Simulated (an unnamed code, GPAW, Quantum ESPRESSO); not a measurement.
# The valence band of TaC as photoemission sees it, part 6 of 7

What would valence photoemission of TaC look like, and what sets its shape?

unnamed code, Quantum ESPRESSO 7.5 and GPAW 26.7.0; DFT, PBE, plane-wave PAW, default files, scalar-relativistic (the session's first sound run).

So far. Step 2 (The base run): At this lattice the functional leaves a pressure of 6.8 GPa, which widens the bands against the functional's own equilibrium. At the Fermi level the DOS is 0.62 states/eV a cell, and on the broadened curves Ta 5d holds 70 % of the total there. Step 5 (Quantum ESPRESSO: self-consistent run): The run ends at a pressure of 5.12 GPa.

The database entry behind the starting cell differs from later determinations by our own check (0.1 to 0.3 % short, probably kX units), so it need not match the best structure at ambient conditions.

## (8) Quantum ESPRESSO: bands

Level of this step: DFT, PBE, plane waves, ultrasoft GBRV pseudopotentials, scalar-relativistic (Quantum ESPRESSO).

The bands are solved at chosen points on the fixed potential.

Input file bands.in:

```
&control
  calculation = 'bands'
  prefix = 'pes'
  outdir = './tmp'
  pseudo_dir = './pp'
  verbosity = 'high'
/
&system
  ibrav = 0
  nat = 2
  ntyp = 2
  ecutwfc = 40.0
  ecutrho = 200.0
  occupations = 'smearing'
  nbnd = 17
  smearing = 'fd'
  degauss = 0.00367
/
&electrons
  conv_thr = 2e-09
  mixing_beta = 0.5
  electron_maxstep = 120
  diago_full_acc = .true.
/
ATOMIC_SPECIES
Ta 180.9479 ta_pbe_v1.uspp.F.UPF
C 12.0110 c_pbe_v1.2.uspp.F.UPF
CELL_PARAMETERS angstrom
 0.000000000 2.223000000 2.223000000
 2.223000000 0.000000000 2.223000000
 2.223000000 2.223000000 0.000000000
ATOMIC_POSITIONS crystal
Ta 0.000000000 0.000000000 0.000000000
C 0.500000000 0.500000000 0.500000000
K_POINTS crystal
92
 0.00000000 0.00000000 0.00000000 1
 0.03333333 0.00000000 0.03333333 1
 0.06666667 0.00000000 0.06666667 1
 0.10000000 0.00000000 0.10000000 1
 0.13333333 0.00000000 0.13333333 1
 0.16666667 0.00000000 0.16666667 1
 ! [... 84 more points ...]
 0.50000000 0.01666667 0.51666667 1
 0.50000000 0.00000000 0.50000000 1
```

Command:

```console
$ OMP_NUM_THREADS=1 mpirun -n 2 pw.x -nk 2 -in bands.in > bands.out
```

The program printed:

```text
[banner, memory and clock lines left out]
Program PWSCF v.7.5 starts

          URL

     Atomic positions and unit cell read from directory:
     ./tmp/pes.save/

     Message from routine setup:
     using ibrav=0 with symmetry is DISCOURAGED, use correct ibrav instead

     G-vector sticks info

     bravais-lattice index     =            0
     lattice parameter (alat)  =       5.9409  a.u.
     unit-cell volume          =     148.2672 (a.u.)^3
     number of atoms/cell      =            2
     number of atomic types    =            2
     number of electrons       =        17.00
     number of Kohn-Sham states=           17
     kinetic-energy cutoff     =      40.0000  Ry
     charge density cutoff     =     200.0000  Ry
     Exchange-correlation= SLA  PW   PBE  PBE
                           (   1   4   3   4   0   0   0)

     celldm(1)=   5.940915  celldm(2)=   0.000000  celldm(3)=   0.000000
     celldm(4)=   0.000000  celldm(5)=   0.000000  celldm(6)=   0.000000

     crystal axes: (cart. coord. in units of alat)
               a(1) = (   0.000000   0.707107   0.707107 )
               a(2) = (   0.707107   0.000000   0.707107 )
               a(3) = (   0.707107   0.707107   0.000000 )

     reciprocal axes: (cart. coord. in units 2 pi/alat)
               b(1) = ( -0.707107  0.707107  0.707107 )
               b(2) = (  0.707107 -0.707107  0.707107 )
               b(3) = (  0.707107  0.707107 -0.707107 )

     PseudoPot. # 1 for Ta read from file:
     ./pp/ta_pbe_v1.uspp.F.UPF
     Pseudo is Ultrasoft + core correction, Zval = 13.0
     Generated by new atomic code, or converted to UPF format
     Using radial grid of  921 points,  7 beta functions with:
                l(1) =   0
                l(2) =   0
                l(3) =   1
                l(4) =   1
                l(5) =   2
                l(6) =   2
                l(7) =   3
     Q(r) pseudized with  6 coefficients,  rinner =    1.300   1.300   1.300
                                                       1.300   1.300   1.300
                                                       1.300

     PseudoPot. # 2 for C  read from file:
     ./pp/c_pbe_v1.2.uspp.F.UPF
     Pseudo is Ultrasoft + core correction, Zval =  4.0
     Generated by new atomic code, or converted to UPF format
     Using radial grid of  721 points,  4 beta functions with:
                l(1) =   0
                l(2) =   0
                l(3) =   1
                l(4) =   1
     Q(r) pseudized with  8 coefficients,  rinner =    1.100   1.100   1.100

     atomic species   valence    mass     pseudopotential
     Ta               13.00   180.94790     Ta( 1.00)
     C                 4.00    12.01100     C ( 1.00)

     48 Sym. Ops., with inversion, found

                                    s                        frac. trans.

      isym =  1     identity

 cryst.   s( 1) = (     1          0          0      )
                  (     0          1          0      )
                  (     0          0          1      )

 cart.    s( 1) = (  1.0000000 -0.0000000  0.0000000 )
                  ( -0.0000000  1.0000000  0.0000000 )
                  ( -0.0000000  0.0000000  1.0000000 )

      isym =  2     180 deg rotation - cart. axis [0,0,1]

 cryst.   s( 2) = (     0          1         -1      )
                  (     1          0         -1      )
                  (     0          0         -1      )

 cart.    s( 2) = ( -1.0000000  0.0000000  0.0000000 )
                  (  0.0000000 -1.0000000  0.0000000 )
                  (  0.0000000 -0.0000000  1.0000000 )

      isym =  3     180 deg rotation - cart. axis [0,1,0]

 cryst.   s( 3) = (     0         -1          1      )
                  (     0         -1          0      )
                  (     1         -1          0      )

 cart.    s( 3) = ( -1.0000000 -0.0000000 -0.0000000 )
                  (  0.0000000  1.0000000 -0.0000000 )
                  (  0.0000000  0.0000000 -1.0000000 )

      isym =  4     180 deg rotation - cart. axis [1,0,0]

 cryst.   s( 4) = (    -1          0          0      )
                  (    -1          0          1      )
                  (    -1          1          0      )

 cart.    s( 4) = (  1.0000000  0.0000000 -0.0000000 )
                  ( -0.0000000 -1.0000000 -0.0000000 )
                  ( -0.0000000 -0.0000000 -1.0000000 )

      isym =  5     180 deg rotation - cart. axis [1,1,0]

 cryst.   s( 5) = (    -1          0          1      )
[...]
cart.    s( 5) = ( -0.0000000  1.0000000 -0.0000000 )
[...]
isym =  6     180 deg rotation - cart. axis [1,-1,0]

 cryst.   s( 6) = (     0         -1          0      )
[...]
cart.    s( 6) = (  0.0000000 -1.0000000 -0.0000000 )
[...]
isym =  7      90 deg rotation - cart. axis [0,0,-1]

 cryst.   s( 7) = (     0          1          0      )
[...]
cart.    s( 7) = (  0.0000000  1.0000000  0.0000000 )
[...]
isym =  8      90 deg rotation - cart. axis [0,0,1]

 cryst.   s( 8) = (     1          0         -1      )
[...]
cart.    s( 8) = ( -0.0000000 -1.0000000  0.0000000 )
[...]
isym =  9     180 deg rotation - cart. axis [1,0,1]

 cryst.   s( 9) = (    -1          1          0      )
[...]
cart.    s( 9) = (  0.0000000  0.0000000  1.0000000 )
[...]
isym = 10     180 deg rotation - cart. axis [-1,0,1]

 cryst.   s(10) = (     0          0         -1      )
[...]
cart.    s(10) = ( -0.0000000  0.0000000 -1.0000000 )
[...]
isym = 11      90 deg rotation - cart. axis [0,1,0]

 cryst.   s(11) = (     0          0          1      )
[...]
cart.    s(11) = ( -0.0000000 -0.0000000  1.0000000 )
[...]
isym = 12      90 deg rotation - cart. axis [0,-1,0]

 cryst.   s(12) = (     1         -1          0      )
[...]
cart.    s(12) = (  0.0000000 -0.0000000 -1.0000000 )
[...]
isym = 13     180 deg rotation - cart. axis [0,1,1]

 cryst.   s(13) = (     1          0          0      )
[...]
cart.    s(13) = ( -1.0000000  0.0000000 -0.0000000 )
[...]
isym = 14     180 deg rotation - cart. axis [0,1,-1]

 cryst.   s(14) = (    -1          0          0      )
[...]
cart.    s(14) = ( -1.0000000 -0.0000000  0.0000000 )
[...]
isym = 15      90 deg rotation - cart. axis [-1,0,0]

 cryst.   s(15) = (     0         -1          1      )
[...]
Dense  grid:     7119 G-vectors     FFT dimensions: (  27,  27,  27)

     Smooth grid:     5029 G-vectors     FFT dimensions: (  24,  24,  24)

     The potential is recalculated from file :
     ./tmp/pes.save/charge-density

     negative rho (up, down):  1.001E-01 0.000E+00
     Starting wfcs are   17 randomized atomic wfcs

     Band Structure Calculation
     Davidson diagonalization with overlap

     Computing kpt #:     1  of    46 on this pool

     Computing kpt #:     2  of    46 on this pool

     Computing kpt #:     3  of    46 on this pool

     Computing kpt #:     4  of    46 on this pool

     Computing kpt #:     5  of    46 on this pool

     Computing kpt #:     6  of    46 on this pool

     Computing kpt #:     7  of    46 on this pool

     Computing kpt #:     8  of    46 on this pool

     Computing kpt #:     9  of    46 on this pool

     Computing kpt #:    10  of    46 on this pool

     Computing kpt #:    11  of    46 on this pool

     Computing kpt #:    12  of    46 on this pool

     Computing kpt #:    13  of    46 on this pool

     Computing kpt #:    14  of    46 on this pool

     Computing kpt #:    15  of    46 on this pool

     Computing kpt #:    16  of    46 on this pool

[...]
Computing kpt #:    39  of    46 on this pool

     Computing kpt #:    40  of    46 on this pool

     Computing kpt #:    41  of    46 on this pool

     Computing kpt #:    42  of    46 on this pool

     Computing kpt #:    43  of    46 on this pool

     Computing kpt #:    44  of    46 on this pool

     Computing kpt #:    45  of    46 on this pool

     Computing kpt #:    46  of    46 on this pool

     ethr =  1.18E-11,  avg # of iterations = 20.1

     End of band structure calculation

          k = 0.0000 0.0000 0.0000 (   609 PWs)   bands (ev):

   -48.6322 -14.8703 -14.8703 -14.8703   5.3113  18.8278  18.8278  18.8278
    19.6409  19.6409  19.6409  20.8384  20.8384  26.8090  29.9895  44.1890
    44.1890

          k = 0.0000 0.0471-0.0000 (   617 PWs)   bands (ev):

   -48.6315 -14.8790 -14.8733 -14.8733   5.3535  18.6691  18.6691  18.7732
    19.0173  19.8569  19.8569  20.8563  21.4572  26.8947  30.0977  43.5985
    43.5985

          k = 0.0000 0.0943-0.0000 (   625 PWs)   bands (ev):

   -48.6295 -14.9025 -14.8821 -14.8821   5.4781  18.0578  18.3967  18.3967
    18.6166  20.3001  20.3001  20.9094  22.3929  27.1607  30.4145  42.5120
    42.5120

          k =-0.0000 0.1414 0.0000 (   625 PWs)   bands (ev):

   -48.6262 -14.9400 -14.8955 -14.8955   5.6783  17.1119  18.1468  18.1468
    18.3774  20.8276  20.8276  20.9972  23.2705  27.6254  30.9187  41.3591
    41.3591

          k =-0.0000 0.1886 0.0000 (   629 PWs)   bands (ev):

   -48.6218 -14.9896 -14.9137 -14.9137   5.9425  16.2376  17.9485  17.9485
    18.0800  21.1168  21.3980  21.3980  24.0190  28.2895  31.5822  40.2420
    40.2420

          k = 0.0000 0.2357-0.0000 (   621 PWs)   bands (ev):

   -48.6164 -15.0476 -14.9352 -14.9352   6.2533  15.4664  17.7491  17.8091
    17.8091  21.2653  21.9869  21.9869  24.6348  29.1052  32.3746  39.2118
    39.2118

          k =-0.0000 0.2828 0.0000 (   641 PWs)   bands (ev):

   -48.6103 -15.1133 -14.9605 -14.9605   6.5858  14.8261  17.4057  17.7283
    17.7283  21.4375  22.5678  22.5678  25.1542  29.9799  33.2659  38.0643
    38.3039

          k =-0.0000 0.3300 0.0000 (   632 PWs)   bands (ev):

   -48.6039 -15.1807 -14.9863 -14.9863   6.9084  14.3469  17.0676  17.7045
    17.7045  21.6292  23.1130  23.1130  25.6198  30.8044  34.2272  36.3552
    37.5597

          k = 0.0000 0.3771-0.0000 (   632 PWs)   bands (ev):

[...]
37.0147

          k = 0.0000 0.4243-0.0000 (   636 PWs)   bands (ev):

[...]
36.7017

          k = 0.0000 0.4714-0.0000 (   640 PWs)   bands (ev):

[...]
36.6385

          k =-0.0000 0.5185 0.0000 (   632 PWs)   bands (ev):

[...]
36.8150

          k =-0.0000 0.5657 0.0000 (   628 PWs)   bands (ev):

[...]
37.1826

          k =-0.0000 0.6128 0.0000 (   628 PWs)   bands (ev):

[...]
37.6467

          k = 0.0000 0.6600-0.0000 (   636 PWs)   bands (ev):

[...]
38.0568

          k = 0.0000 0.7071 0.0000 (   636 PWs)   bands (ev):

[...]
k = 0.0118 0.7071 0.0118 (   636 PWs)   bands (ev):

[...]
k = 0.0236 0.7071 0.0236 (   636 PWs)   bands (ev):

[...]
k = 0.0354 0.7071 0.0354 (   636 PWs)   bands (ev):

[...]
k = 0.0471 0.7071 0.0471 (   638 PWs)   bands (ev):

[...]
k = 0.0589 0.7071 0.0589 (   638 PWs)   bands (ev):

[...]
k = 0.0707 0.7071 0.0707 (   638 PWs)   bands (ev):

[...]
k = 0.0825 0.7071 0.0825 (   640 PWs)   bands (ev):

[...]
k = 0.0943 0.7071 0.0943 (   640 PWs)   bands (ev):

[...]
k = 0.1061 0.7071 0.1061 (   640 PWs)   bands (ev):

[...]
k = 0.1179 0.7071 0.1179 (   640 PWs)   bands (ev):

[...]
k = 0.1296 0.7071 0.1296 (   640 PWs)   bands (ev):

[...]
k = 0.1414 0.7071 0.1414 (   640 PWs)   bands (ev):

[...]
k = 0.1532 0.7071 0.1532 (   632 PWs)   bands (ev):

[...]
k = 0.1650 0.7071 0.1650 (   632 PWs)   bands (ev):

[...]
k = 0.4596 0.4596-0.0000 (   642 PWs)   bands (ev):

[...]
k = 0.4243 0.4243-0.0000 (   634 PWs)   bands (ev):

[...]
k = 0.2121 0.2121-0.0000 (   622 PWs)   bands (ev):

[...]
k = 0.1061 0.1061-0.0000 (   628 PWs)   bands (ev):

[...]
k = 0.3536 0.3771 0.3300 (   628 PWs)   bands (ev):

[...]
34.5817

          k = 0.3536 0.4007 0.3064 (   626 PWs)   bands (ev):

[...]
34.5053

          k = 0.3536 0.4243 0.2828 (   626 PWs)   bands (ev):

[...]
34.4014

          k = 0.3536 0.4478 0.2593 (   630 PWs)   bands (ev):

[...]
34.2982

          k = 0.3536 0.4714 0.2357 (   636 PWs)   bands (ev):

   -48.5806 -15.5525 -15.0450 -14.9763   9.3462  11.9895  14.8888  14.9610
    22.1238  22.6092  23.6830  27.1107  29.1399  29.4367  32.9342  33.7065
    34.2220

          k = 0.3536 0.4950 0.2121 (   632 PWs)   bands (ev):

   -48.5791 -15.5314 -15.0815 -14.9888   9.1955  12.2370  14.9570  15.0844
    21.9708  22.4072  23.7191  27.4483  28.7410  29.4122  32.9716  34.1261
    34.1826

          k = 0.3536 0.5185 0.1886 (   638 PWs)   bands (ev):

   -48.5775 -15.5080 -15.1207 -15.0037   9.0418  12.5144  15.0164  15.2137
    21.8544  22.1871  23.7890  27.5911  28.2965  29.6193  32.9622  34.1650
    34.5676

          k = 0.3536 0.5421 0.1650 (   638 PWs)   bands (ev):

   -48.5758 -15.4823 -15.1602 -15.0204   8.8920  12.8148  15.0639  15.3382
    21.7758  21.9775  23.8799  27.5410  27.8173  30.0553  32.9277  34.1424
    35.0198

[... further rows ...]
```

The electronic bands at the labelled points (eV, zero at the Fermi level; # counts the bands kept):

```
    point     #2     #3     #4     #5     #6     #7    #8    #9
        Γ  -1.40  -1.40  -1.40  -0.59  -0.59  -0.59  0.61  0.61
        X  -4.71  -4.64  -1.86  -1.86   2.59   4.09  4.09  6.90
        U  -6.00  -4.99  -3.93  -0.69   3.13   3.96  6.27  6.35
jump to K  -6.00  -4.99  -3.93  -0.69   3.13   3.96  6.27  6.35
        Γ  -1.40  -1.40  -1.40  -0.59  -0.59  -0.59  0.61  0.61
        L  -8.85  -5.59  -5.59   2.70   2.70   3.68  5.28  9.97
        W  -5.40  -5.09  -5.09   1.55   1.55   4.10  4.96  6.40
        X  -4.71  -4.64  -1.86  -1.86   2.59   4.09  4.09  6.90
```

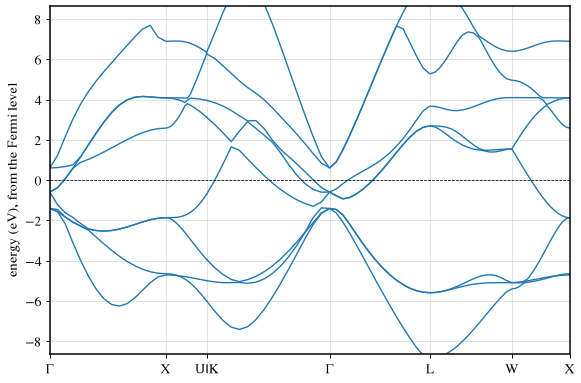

Electronic bands along the path.

Of the bands kept, 3 cross the Fermi level on this path.

(Part 6 of 7 ends here.)

[Logs are printed without paths, hosts, clocks, repeated set-up lines and the standing remarks that a program may print on its own settings, such as how far it seeks lower states.]

[Hosts, paths, dates, database ids (printed as entryN), source tags and the programs' standing remarks are cut or masked in the printed files.]

[Maps of the electrostatic potential energy from the unnamed code leave out the sawtooth potential of an applied field or a dipole correction, so their vacuum need not be flat; work functions include it.]

[Peak lists hold at most the 14 tallest peaks of each spectrum; further lines can be left out.]
